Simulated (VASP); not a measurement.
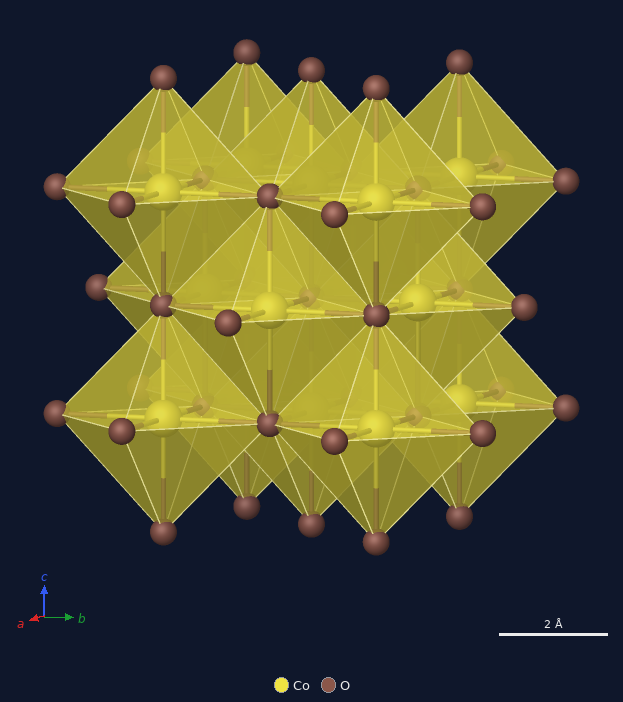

The structure (polyhedral view of the cell 4 times as large as that of the calculation, set on its symmetry axes, seen slightly off an axis; polyhedra are completed across the faces of the cell).

Core levels calculation of CoO (part 1 of 2)

The run: core levels calculation of CoO (Fm-3m, 2 atoms in the cell). Method and program: Kohn-Sham DFT of a periodic cell, PBE, VASP PAW PBE potentials, recommended, spin-polarised (VASP 6.6.1).

The structure derives from an entry of the Crystallography Open Database.

## OSZICAR
```
N       E                     dE             d eps       ncg     rms          rms(c)
DAV:   1     0.864047875810E+02    0.86405E+02   -0.71982E+03  2728   0.143E+03
DAV:   2    -0.869116540303E+01   -0.95096E+02   -0.84432E+02  2820   0.282E+02
DAV:   3    -0.153505341187E+02   -0.66594E+01   -0.63898E+01  3040   0.863E+01
DAV:   4    -0.154430377717E+02   -0.92504E-01   -0.92380E-01  3020   0.104E+01
DAV:   5    -0.154452413741E+02   -0.22036E-02   -0.22035E-02  3120   0.165E+00    0.169E+01
DAV:   6    -0.143224504047E+02    0.11228E+01   -0.25830E+01  3168   0.914E+01    0.205E+01
DAV:   7    -0.131425727727E+02    0.11799E+01   -0.93251E+00  3300   0.723E+01    0.816E+00
DAV:   8    -0.130670631170E+02    0.75510E-01   -0.65920E-01  3680   0.149E+01    0.430E+00
DAV:   9    -0.130741795851E+02   -0.71165E-02   -0.46227E-01  3892   0.138E+01    0.328E+00
DAV:  10    -0.130474303921E+02    0.26749E-01   -0.15563E-01  3940   0.933E+00    0.638E-01
DAV:  11    -0.130459582123E+02    0.14722E-02   -0.37897E-02  3884   0.326E+00    0.423E-01
DAV:  12    -0.130456525168E+02    0.30570E-03   -0.30154E-03  3940   0.104E+00    0.966E-02
DAV:  13    -0.130456664645E+02   -0.13948E-04   -0.29937E-04  2852   0.185E-01    0.895E-02
DAV:  14    -0.130456484983E+02    0.17966E-04   -0.25955E-05  4024   0.853E-02    0.228E-02
DAV:  15    -0.130456489102E+02   -0.41191E-06   -0.51121E-06  3056   0.484E-02
   1 F= -.13045649E+02 E0= -.13045177E+02  d E =-.943945E-03  mag=     2.9266
```

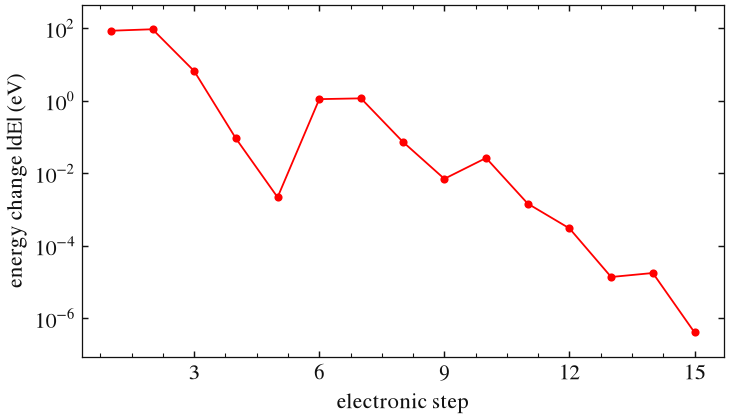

Convergence of the self-consistent field: energy change |dE| against the electronic step. It takes 15 electronic steps. The density is held fixed in the first few steps, and dE rises again when its update begins.

## Parts of OUTCAR
```
SYSTEM = CoO
   PREC = Accurate
   ENCUT = 520
   EDIFF = 1E-6
   ISMEAR = 0
   LREAL = .False.
   LASPH = .True.
   NELM = 150
   ISIF = 2
   ISPIN = 2
   LORBIT = 11
   GGA = PE

 ion  position               nearest neighbor table
   1  0.000  0.000  0.000-   2 2.13   2 2.13   2 2.13   2 2.13   2 2.13   2 2.13
   2  0.500  0.500  0.500-   1 2.13   1 2.13   1 2.13   1 2.13   1 2.13   1 2.13

  LATTYP: Found a face centered cubic cell.
 ALAT       =     4.2630000000

  Lattice vectors:

 A1 = (   0.0000000000,   2.1315000000,   2.1315000000)
 A2 = (   2.1315000000,   0.0000000000,   2.1315000000)
 A3 = (   2.1315000000,   2.1315000000,   0.0000000000)

Analysis of symmetry for initial positions (statically):
=====================================================================
 Subroutine PRICEL returns:
 Original cell was already a primitive cell.

 Routine SETGRP: Setting up the symmetry group for a
 face centered cubic supercell.

 Subroutine GETGRP returns: Found 48 space group operations
 (whereof 48 operations were pure point group operations)
 out of a pool of 48 trial point group operations.

The static configuration has the point symmetry O_h .

Analysis of symmetry for dynamics (positions and initial velocities):
=====================================================================
 Subroutine PRICEL returns:
 Original cell was already a primitive cell.

 Routine SETGRP: Setting up the symmetry group for a
 face centered cubic supercell.

 Subroutine GETGRP returns: Found 48 space group operations
 (whereof 48 operations were pure point group operations)
 out of a pool of 48 trial point group operations.

The dynamic configuration has the point symmetry O_h .

Analysis of structural, dynamic, and magnetic symmetry:
=====================================================================
 Subroutine PRICEL returns:
 Original cell was already a primitive cell.

 Routine SETGRP: Setting up the symmetry group for a
 face centered cubic supercell.

 Subroutine GETGRP returns: Found 48 space group operations
 (whereof 48 operations were pure point group operations)
 out of a pool of 48 trial point group operations.

The overall configuration has the point symmetry O_h .

 Subroutine INISYM returns: Found 48 space group operations
 (whereof 48 operations are pure point group operations),
 and found     1 'primitive' translations

----------------------------------------------------------------------------------------

                                     Primitive cell

  volume of cell :      19.3681

  direct lattice vectors                    reciprocal lattice vectors
     0.000000000  2.131500000  2.131500000    -0.234576589  0.234576589  0.234576589
     2.131500000  0.000000000  2.131500000     0.234576589 -0.234576589  0.234576589
     2.131500000  2.131500000  0.000000000     0.234576589  0.234576589 -0.234576589

  length of vectors
     3.014396208  3.014396208  3.014396208     0.406298571  0.406298571  0.406298571

  position of ions in fractional coordinates (direct lattice)
     0.000000000  0.000000000  0.000000000
     0.500000000  0.500000000  0.500000000

  ion indices of the primitive-cell ions
   primitive index   ion index
                 1           1
                 2           2

----------------------------------------------------------------------------------------

 KPOINTS: Automatic mesh

Automatic generation of k-mesh.
 Grid dimensions read from file:
 generate k-points for:   11   11   11

 Generating k-lattice:

  Cartesian coordinates                     Fractional coordinates (reciprocal lattice)
    -0.021325144  0.021325144  0.021325144     0.090909091  0.000000000  0.000000000
     0.021325144 -0.021325144  0.021325144     0.000000000  0.090909091  0.000000000
     0.021325144  0.021325144 -0.021325144     0.000000000  0.000000000  0.090909091

  Length of vectors
     0.036936234  0.036936234  0.036936234

  Shift w.r.t. Gamma in fractional coordinates (k-lattice)
     0.000000000  0.000000000  0.000000000

 Subroutine IBZKPT returns following result:
 ===========================================

 Found     56 irreducible k-points:

 Following reciprocal coordinates:
            Coordinates               Weight
  0.000000  0.000000  0.000000      1.000000
  0.090909  0.000000  0.000000      8.000000
  0.181818  0.000000  0.000000      8.000000
  0.272727  0.000000  0.000000      8.000000
  0.363636  0.000000  0.000000      8.000000
  0.454545  0.000000  0.000000      8.000000
  0.090909  0.090909  0.000000      6.000000
  0.181818  0.090909  0.000000     24.000000
  0.272727  0.090909  0.000000     24.000000
  0.363636  0.090909  0.000000     24.000000
  0.454545  0.090909  0.000000     24.000000
 -0.454545  0.090909  0.000000     24.000000
 -0.363636  0.090909  0.000000     24.000000
 -0.272727  0.090909  0.000000     24.000000
 -0.181818  0.090909  0.000000     24.000000
 -0.090909  0.090909  0.000000     12.000000
  0.181818  0.181818  0.000000      6.000000
  0.272727  0.181818  0.000000     24.000000
  0.363636  0.181818  0.000000     24.000000
  0.454545  0.181818  0.000000     24.000000
 -0.454545  0.181818  0.000000     24.000000
 -0.363636  0.181818  0.000000     24.000000
 -0.272727  0.181818  0.000000     24.000000
 -0.181818  0.181818  0.000000     12.000000
 [... further k-points ...]
   k-points           NKPTS =     56   k-points in BZ     NKDIM =     56   number of bands    NBANDS=     12
   number of dos      NEDOS =    301   number of ions     NIONS =      2
   total plane-waves  NPLWV =  13824
   dimension x,y,z NGX =    24 NGY =   24 NGZ =   24
   dimension x,y,z NGXF=    48 NGYF=   48 NGZF=   48
   ions per type =               1   1
   NGX,Y,Z   is equivalent  to a cutoff of  13.24, 13.24, 13.24 a.u.
   NGXF,Y,Z  is equivalent  to a cutoff of  26.47, 26.47, 26.47 a.u.
 SYSTEM =  CoO
   PREC   = accura    normal or accurate (medium, high low for compatibility)
   ISTART =      0    job   : 0-new  1-cont  2-samecut
   ICHARG =      2    charge: 1-file 2-atom 10-const
   ISPIN  =      2    spin polarized calculation?
   LNONCOLLINEAR =      F non collinear calculations
   LSORBIT =      F    spin-orbit coupling
   LASPH  =      T    aspherical Exc in radial PAW
   ENCUT  =  520.0 eV  38.22 Ry    6.18 a.u.   5.60  5.60  5.60*2*pi/ulx,y,z
   NELM   =    150;   NELMIN=  2; NELMDL= -5     # of ELM steps
   EDIFF  = 0.1E-05   stopping-criterion for ELM
   LREAL  =      F    real-space projection
   EDIFFG = 0.1E-04   stopping-criterion for IOM
   NSW    =      0    number of steps for IOM
   IBRION =     -1    ionic relax: 0-MD 1-quasi-New 2-CG
   NFREE  =      0    steps in history (QN), initial steepest desc. (CG)
   ISIF   =      2    stress and relaxation
   ISYM   =      2    0-nonsym 1-usesym 2-fastsym
   POTIM  = 0.5000    time-step for ionic-motion
   TEBEG  =    0.0;   TEEND  =   0.0 temperature during run
   PSTRESS=    0.0 pullay stress
   NELECT =      15.0000    total number of electrons
   NUPDOWN=      -1.0000    fix difference up-down
   EMIN   =  10.00;   EMAX   =-10.00  energy-range for DOS
   EFERMI =   0.00;   METHOD = LEGACY
   ISMEAR =     0;   SIGMA  =   0.02  broadening in eV -4-tet -1-fermi 0-gaus
   EFERMI_NEDOS =   21; number of points for ismear=-14 and -15
   IALGO  =     38    algorithm
   IMIX   =      4    mixing-type and parameters
     AMIX     =   0.40;   BMIX     =  1.00
     AMIX_MAG =   1.60;   BMIX_MAG =  1.00
  volume/ion in A,a.u.               =       9.68        65.35
  Fermi-wavevector in a.u.,A,eV,Ry     =   1.503407  2.841027 30.752334  2.260233
  Thomas-Fermi vector in A             =   2.614521
   LORBIT       =     11    0 simple, 1 ext, 2 COOP (PROOUT), +10 PAW based schemes
   GGA     = PE    functional components
   LHFCALC =     F    Hartree Fock is set to
   AEXX    =    0.0000 exact exchange contribution
   IVDW    =     0    specifies the selected vdW correction
   LEPSILON=     F    determine dielectric tensor
   LRPA    =     F    only Hartree local field effects (RPA)
 spin polarized calculation
 Gauss-broadening in eV      SIGMA  =   0.02
  energy-cutoff  :      520.00
  volume of cell :       19.37
 maximum number of plane-waves:       534
   NGX = 11   NGY = 11   NGZ = 11

 number of electron      15.0000007 magnetization       2.9259342

 Free energy of the ion-electron system (eV)
  ---------------------------------------------------
  ext. energy  EPLUGINS =         0.00000000
  ---------------------------------------------------
  free energy    TOTEN  =       -13.04564891 eV

  energy without entropy =      -13.04470497  energy(sigma->0) =      -13.04517694

 the core state eigenenergies are
   1-  1s  -7577.9865  2s   -884.0826  2p   -755.0446  3s    -87.5334  3p    -50.8297
```

Command: `mpirun -np 1 vasp_std > vasp.out`.
